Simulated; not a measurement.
# LiPH₂ (triplet): wave-function methods side by side at scale of all distances = 2.006, 6-31G, part 2 of 2

Gaussian basis; 6-31G, core rule «outside noble gas», up to 6 orbitals frozen. Earlier steps stand in the parts before.

### 7 CCSDT(Q) on UHF

File in.yaml:

```yaml
crystal:
  periodic: [false, false, false]
  atoms:
    - {symbol: P, position_ang: [0.000000, 0.054796, 0.980846]}
    - {symbol: Li, position_ang: [0.000000, -0.002233, -5.170361]}
    - {symbol: H, position_ang: [0.000000, 1.011620, 3.684785]}
    - {symbol: H, position_ang: [0.000000, -2.680116, 1.778823]}
basis:
  gaussian: {orbitals: 6-31G}
magnetization: {spin_polarized: true, initial_magnetization: 2}
correlation: {method: ccsdt_q, electrons: outside_noble_gas}
```

On the command line:

```sh
> dft run in.yaml --threads 1 --pin off --events-out ev --progress --plain --max-ram 2393MiB
```

What it wrote, shortened:

```text
Functional definition: HF
  name "HF"
  cite "Fock, Z. Phys. 61, 126 (1930) doi:10.1007/BF01340294"
  parent pbe
[...]
517 factors; integrals over basis functions are off by at most 1.8e-7 eV
[...]
mean field -9500.02567018 eV, -349.1195040304 hartree, gradient 3.1e-6 eV, S^2 3.881087; 18 other end points of the search recorded, 0 dependent functions left out
determinant -9500.02567018 eV, -349.1195040304 hartree, with singles and doubles -9500.56260149 eV, -349.1392358923 hartree
determinant -9499.81918555 eV, -349.1119158602 hartree, with singles and doubles -9500.30376592 eV, -349.1297238602 hartree
determinant -9499.80775809 eV, -349.1114959087 hartree, with singles and doubles -9500.28781844 eV, -349.1291378011 hartree
determinant -9498.83472154 eV, -349.0757374752 hartree, with singles and doubles -9500.00389686 eV, -349.1187038758 hartree
[...]
determinant -9499.80775809 eV, -349.1114959087 hartree, with singles and doubles -9500.35441303 eV, -349.1315851073 hartree
determinant -9497.28742655 eV, -349.0188754329 hartree, with singles and doubles -9500.01336123 eV, -349.1190516849 hartree
determinant -9497.24258730 eV, -349.0172276212 hartree, with singles and doubles -9500.00590113 eV, -349.1187775313 hartree
6 core orbitals not correlated: weight in the atoms' cores, before any rotation towards them, 1.000 or more for the frozen orbitals, at most 0.000 for the correlated occupied ones
reference -9500.02567018 eV, -349.1195040304 hartree; 5, 3 occupied and 15, 17 virtual orbitals, 517 factors
second order -0.35102793 eV of doubles, -0.00000000 eV of singles
cycle   1  -0.44532748 eV  change   -9.4e-2 eV  update   3.0e-2
[...]
cycle  60  -0.67460246 eV  change   -1.9e-7 eV  update   9.8e-7
perturbative correction -0.00256671 eV, -0.0000943247 hartree
Total energy: -9500.70283935 eV, -349.1443895384 hartree
```

It took 4.1 s on 1 thread of AMD EPYC 9B45, shared host.

From the report: ⟨S²⟩ of the determinant 3.881 (pure triplet: 2.00); correlation -0.6772 eV; T1 0.054; largest double amplitude 0.23. The determinant of CCSDT(Q) (⟨S²⟩ 3.88) is far from a pure spin state, so its energy mixes those of several spin states; high orders of coupled cluster remove much of that, low ones don't.

### 8 CASSCF and MRCISD+Q, 4 electrons in 4 orbitals

Edit in.yaml of step 7 so:

```diff
@@ -9,3 +9,3 @@
   gaussian: {orbitals: 6-31G}
-magnetization: {spin_polarized: true, initial_magnetization: 2}
-correlation: {method: ccsdt_q, electrons: outside_noble_gas}
+magnetization: {spin_polarized: false, initial_magnetization: 2}
+correlation: {method: fic_mrcisd_q, electrons: outside_noble_gas, active_space: {window: {electrons: 4, orbitals: 4}}}
```

Launched as before.

What it wrote, shortened:

```text
Functional definition: HF
  name "HF"
  cite "Fock, Z. Phys. 61, 126 (1930) doi:10.1007/BF01340294"
  parent pbe
[...]
333 factors; integrals over basis functions are off by at most 3.2e-4 eV
[...]
mean field -9495.34472796 eV, -348.9474825768 hartree, gradient 7.4e-6 eV, S^2 2.000000; 20 other end points of the search recorded, 0 dependent functions left out
reference -9495.34472796 eV, -348.9474825768 hartree; 11, 9 occupied and 15, 17 virtual orbitals, 333 factors
state -9497.73927652 eV, -349.0354806131 hartree
contracted CI cycle   1: correlation 0.00000000 eV, 0.0000000000 hartree, residual 5.25e0 eV
contracted CI cycle   2: correlation -0.85122505 eV, -0.0312819438 hartree, residual 9.44e-1 eV
contracted CI cycle   3: correlation -0.88728454 eV, -0.0326071053 hartree, residual 4.29e-1 eV
contracted CI cycle   4: correlation -0.90581732 eV, -0.0332881724 hartree, residual 6.65e-1 eV
[...]
contracted CI cycle  10: correlation -3.03367776 eV, -0.1114856012 hartree, residual 4.73e-3 eV
contracted CI cycle  11: correlation -3.03367857 eV, -0.1114856313 hartree, residual 2.04e-3 eV
contracted CI cycle  12: correlation -3.03367872 eV, -0.1114856367 hartree, residual 8.05e-4 eV
contracted CI cycle  13: correlation -3.03367875 eV, -0.1114856378 hartree, residual 4.24e-4 eV
contracted CI cycle  14: correlation -3.03367876 eV, -0.1114856380 hartree, residual 2.55e-4 eV
state -9497.43487325 eV, -349.0242939993 hartree; corrected -9502.04272389 eV, -349.1936293871 hartree
state -9497.43487325 eV, -349.0242939993 hartree; corrected -9502.04272389 eV, -349.1936293871 hartree
the orbitals are reached from a further start. From the first start the search ends at -9497.73927325 eV, -349.0354804929 hartree
WARN: the results are in doubt because another end's mean lies 0.304 eV lower, and its corrected mean 3.134 eV higher
Total energy: -9502.04272389 eV, -349.1936293871 hartree
In doubt: another end's mean lies 0.304 eV lower, and its corrected mean 3.134 eV higher
```

Run time: 1.2 s. Hardware: 1 thread of AMD EPYC 9B45, shared host.

From the report: 18 determinants; active occupations 1.39, 1.00, 1.00, 0.61. Mind the lines of doubt at the end of the log.

### 9 CASSCF and NEVPT2, 4 electrons in 4 orbitals

Edit in.yaml of step 8 so:

```diff
@@ -10,2 +10,2 @@
 magnetization: {spin_polarized: false, initial_magnetization: 2}
-correlation: {method: fic_mrcisd_q, electrons: outside_noble_gas, active_space: {window: {electrons: 4, orbitals: 4}}}
+correlation: {method: sc_nevpt2, electrons: outside_noble_gas, active_space: {window: {electrons: 4, orbitals: 4}}}
```

Launched as before.

What it wrote, shortened:

```text
Functional definition: HF
  name "HF"
  cite "Fock, Z. Phys. 61, 126 (1930) doi:10.1007/BF01340294"
  parent pbe
[...]
333 factors; integrals over basis functions are off by at most 3.2e-4 eV
[...]
mean field -9495.34472796 eV, -348.9474825768 hartree, gradient 7.4e-6 eV, S^2 2.000000; 20 other end points of the search recorded, 0 dependent functions left out
reference -9495.34472796 eV, -348.9474825768 hartree; 11, 9 occupied and 15, 17 virtual orbitals, 333 factors
state -9497.73927652 eV, -349.0354806131 hartree
state -9497.73927652 eV, -349.0354806131 hartree; corrected -9498.33810481 eV, -349.0574871468 hartree
state -9497.72261388 eV, -349.0348682726 hartree
state -9497.72261388 eV, -349.0348682726 hartree; corrected -9498.32044997 eV, -349.0568383435 hartree
state -9497.73927652 eV, -349.0354806131 hartree; corrected -9498.33810481 eV, -349.0574871468 hartree
state -9497.43487325 eV, -349.0242939993 hartree
state -9497.43487325 eV, -349.0242939993 hartree; corrected -9499.09893332 eV, -349.0854470790 hartree
state -9497.43487325 eV, -349.0242939993 hartree; corrected -9499.09893332 eV, -349.0854470790 hartree
the orbitals are reached from a further start. From the first start the search ends at -9497.73927325 eV, -349.0354804929 hartree
WARN: the results are in doubt because another end's mean lies 0.304 eV lower, and its corrected mean 0.761 eV higher
Total energy: -9499.09893332 eV, -349.0854470790 hartree
In doubt: another end's mean lies 0.304 eV lower, and its corrected mean 0.761 eV higher
```

Wall time 0.84 s (1 thread of AMD EPYC 9B45, shared host).

From the report: 18 determinants; active occupations 1.39, 1.00, 1.00, 0.61. Mind the lines of doubt at the end of the log.

### 10 Full CI

Edit in.yaml of step 9 so:

```diff
@@ -10,2 +10,2 @@
 magnetization: {spin_polarized: false, initial_magnetization: 2}
-correlation: {method: sc_nevpt2, electrons: outside_noble_gas, active_space: {window: {electrons: 4, orbitals: 4}}}
+correlation: {method: fci, electrons: outside_noble_gas}
```

Same command.

What it wrote, shortened:

```text
Functional definition: HF
  name "HF"
  cite "Fock, Z. Phys. 61, 126 (1930) doi:10.1007/BF01340294"
  parent pbe
[...]
517 factors; integrals over basis functions are off by at most 1.8e-7 eV
[...]
mean field -9495.34471803 eV, -348.9474822117 hartree, gradient 7.5e-6 eV, S^2 2.000000; 20 other end points of the search recorded, 0 dependent functions left out
[...]
determinant -9495.34471803 eV, -348.9474822117 hartree, with singles and doubles -9498.54575239 eV, -349.0651180546 hartree
determinant -9495.29141328 eV, -348.9455232983 hartree, with singles and doubles -9498.52533601 eV, -349.0643677666 hartree
determinant -9495.20264882 eV, -348.9422612645 hartree, with singles and doubles -9498.44211128 eV, -349.0613093144 hartree
determinant -9494.71092604 eV, -348.9241907859 hartree, with singles and doubles -9497.19580727 eV, -349.0155084865 hartree
[...]
determinant -9494.44193365 eV, -348.9143054978 hartree, with singles and doubles -9497.03214193 eV, -349.0094938964 hartree
determinant -9495.34471803 eV, -348.9474822117 hartree, with singles and doubles -9498.68392558 eV, -349.0701958259 hartree
determinant -9494.70324005 eV, -348.9239083307 hartree, with singles and doubles -9501.57812728 eV, -349.1765557767 hartree
unrestricted determinant -9499.81918555 eV, -349.1119158602 hartree, S^2 3.9378
6 core orbitals not correlated: weight in the atoms' cores, before any rotation towards them, 1.000 or more for the frozen orbitals, at most 0.000 for the correlated occupied ones
reference -9495.34471803 eV, -348.9474822117 hartree; 5, 3 occupied and 15, 17 virtual orbitals, 517 factors
state -9500.72497070 eV, -349.1452028504 hartree
6 core orbitals not correlated: weight in the atoms' cores, before any rotation towards them, 1.000 or more for the frozen orbitals, at most 0.000 for the correlated occupied ones
state -9500.72671145 eV, -349.1452668219 hartree
Total energy: -9500.72671145 eV, -349.1452668219 hartree
```

Run time: 2.2 min. Hardware: 1 thread of AMD EPYC 9B45, shared host; peak memory 1.8 GiB.

From the report: 11,708,928 determinants, symmetry A''.

### 11 Natural occupations

Natural occupations of the FCI state about the gap (report; correlated orbitals 1 to 10): 1.985, 1.404, 1.388, 1.000, 0.997, 0.609, 0.595, 0.007, 0.005, 0.005. The count of effectively unpaired electrons, Σ n²(2 − n)², is 4.84; a single determinant of this spin has 2.

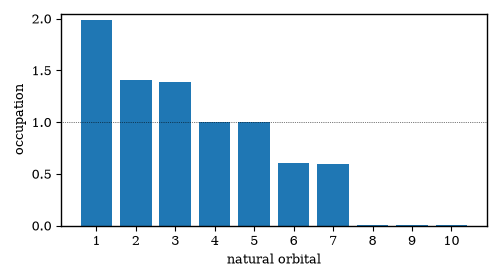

Natural occupations of the FCI state.

### 12 All levels against the top one

The yardstick is full CI for this spin, exact in this basis with these frozen cores. Rows without a time are mean-field rows or come out of runs for another level: lower rungs of the coupled-cluster runs, CASSCF and MRCISD of the multireference runs, or the Hartree-Fock search.

Differences are taken before rounding.

| method | energy from the lowest ROHF (kcal/mol) | from FCI (kcal/mol) | time |
| --- | --- | --- | --- |
| UHF | -107.94 | +16.17 |  |
| RMP2 | -59.22 | +64.89 |  |
| UMP2 | -116.04 | +8.07 |  |
| CISD | -99.36 | +24.75 | 0.66 s |
| RCCSD | -143.74 | -19.63 |  |
| UCCSD | -122.20 | +1.91 |  |
| RCCSD(T) | -178.62 | -54.51 | 3.2 s |
| UCCSD(T) | -122.78 | +1.34 | 1.7 s |
| RCCSDT | -156.47 | -32.36 |  |
| UCCSDT | -123.50 | +0.61 |  |
| RCCSDT(Q) | -44.74 | +79.37 | 9.5 s |
| UCCSDT(Q) | -123.56 | +0.55 | 4.1 s |
| FCI | -124.11 | 0 | 2.2 min |

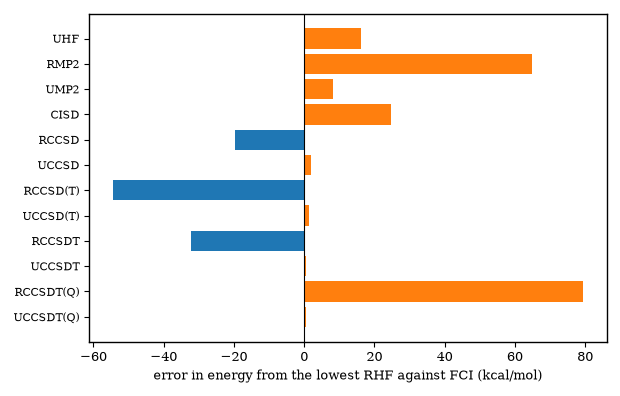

Error of each method against FCI.

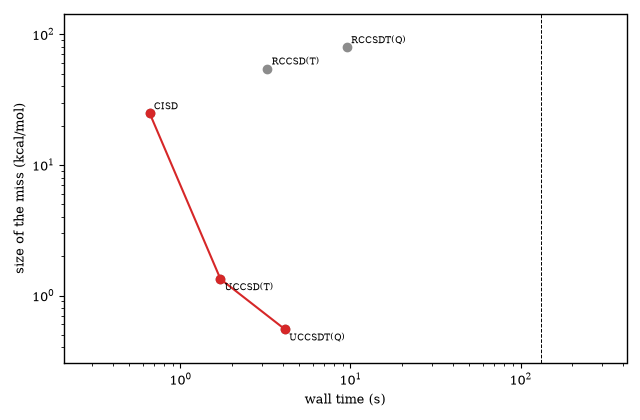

Miss against cost. Red marks the levels that no quicker level drawn beats (of those quicker than the yardstick), and the dashed line is the time of FCI. Times are from a shared host.

Left out of the table: CASSCF pair, NEVPT2 pair, MRCISD pair, MRCISD+Q pair (the active space lost an orbital or holds another state than full CI finds).

Left out of the table: ROHF (another determinant or state than the rows shown).

The program flags RCCSD(T), RCCSDT(Q) as in doubt (see the logs), so read those rows with care; the flags are above unrestricted, large difference.

### 13 Outcome

The summary covers parts 1 to 2.

```
                         quantity              value
          FCI from the ROHF energy         -5.3820 eV
                    RMP2 from FCI    +64.89 kcal/mol
                    UMP2 from FCI     +8.07 kcal/mol
                   RCCSD from FCI    -19.63 kcal/mol
                RCCSD(T) from FCI    -54.51 kcal/mol
                UCCSD(T) from FCI     +1.34 kcal/mol
               RCCSDT(Q) from FCI    +79.37 kcal/mol
               UCCSDT(Q) from FCI     +0.55 kcal/mol
levels within 1 kcal/mol (43 meV)  UCCSDT, UCCSDT(Q)
                    T1 diagnostic              0.126
   effectively unpaired electrons               4.84
```

In words: RCCSD(T) misses by -54.51 kcal/mol, 43.9 % of the correlation energy. CCSD(T) misses by -54.51 kcal/mol on the restricted determinant and by +1.34 kcal/mol on the unrestricted one; the two need not hold the same state or core. RCCSD, RCCSD(T), RCCSDT fall below full CI, which methods that aren't variational can do. The occupations show strong static correlation (4.8 unpaired electrons where one determinant has 2). Coupled cluster took another determinant than the lowest Hartree-Fock one. These misses are within one basis, not against nature; the frozen cores of restricted and unrestricted runs differ, which can shift their rows.

Levels on UHF freeze UHF's core orbitals, full CI those of ROHF, so the U rows can settle a little off it for that reason alone.

The restricted and unrestricted ladders end 3.42 eV apart at CCSDT(Q), which points to two states or an unsound top rung; rows of one don't measure the error of the other.

With open shells the CI space here admits some higher excitations, so it is larger than plain CISD.

For cost: UCCSDT(Q) gets within 0.55 kcal/mol in 4.1 s, where FCI took 2.2 min; the quickest level in the cost chart, CISD, takes 0.66 s and misses by 24.75 kcal/mol.
